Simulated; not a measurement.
# Neighbours in Ti₃Hg, shell by shell

Ti₃Hg in the cubic space group Pm3̄n, a = 5.120 Å. Cell and atoms were relaxed with PBEsol.

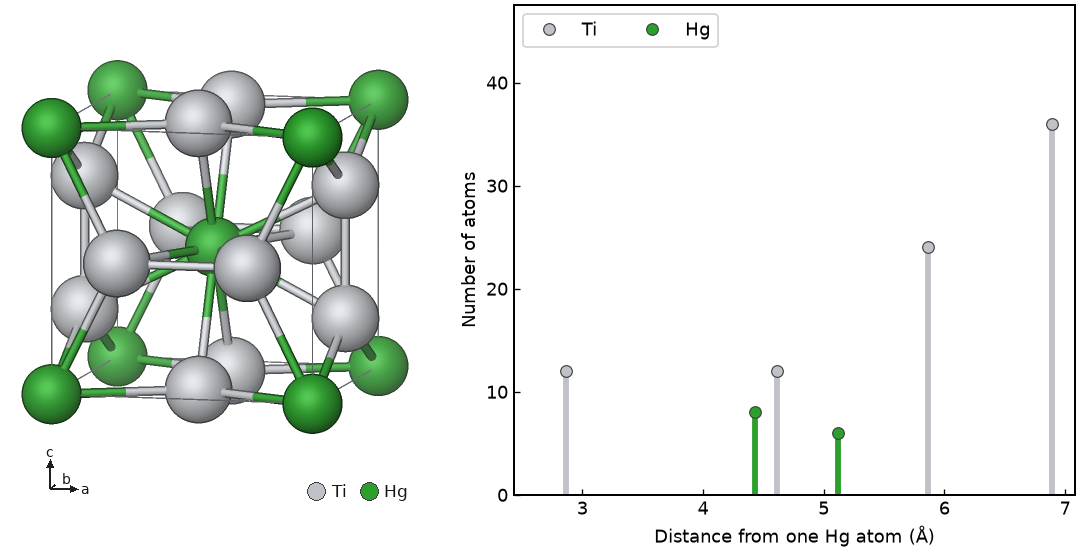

Counting outward from one Hg, the atoms come in shells: 12 Ti at 2.86 Å, 8 Hg at 4.43 Å, 12 Ti at 4.62 Å and 6 Hg at 5.12 Å. These are the distances at which a pair distribution function of the crystal peaks. The nearest other Hg atoms lie 4.43 Å away, 1.55 times as far as the first shell.

| distance (Å) | element | atoms |
| --- | --- | --- |
| 2.862 | Ti | 12 |
| 4.434 | Hg | 8 |
| 4.615 | Ti | 12 |
| 5.120 | Hg | 6 |
| 5.866 | Ti | 24 |
| 6.893 | Ti | 36 |

Whether Ti₃Hg takes this structure at room conditions isn't tested here.

Cost of the run (cell relaxation, PBEsol, Ti3Hg, 8 atoms, k-mesh 8×8×8, cutoff 420 eV): 18 s of wall time on 4 threads of Intel Xeon Platinum 8375C at 2.90GHz (Ice Lake), shared host.
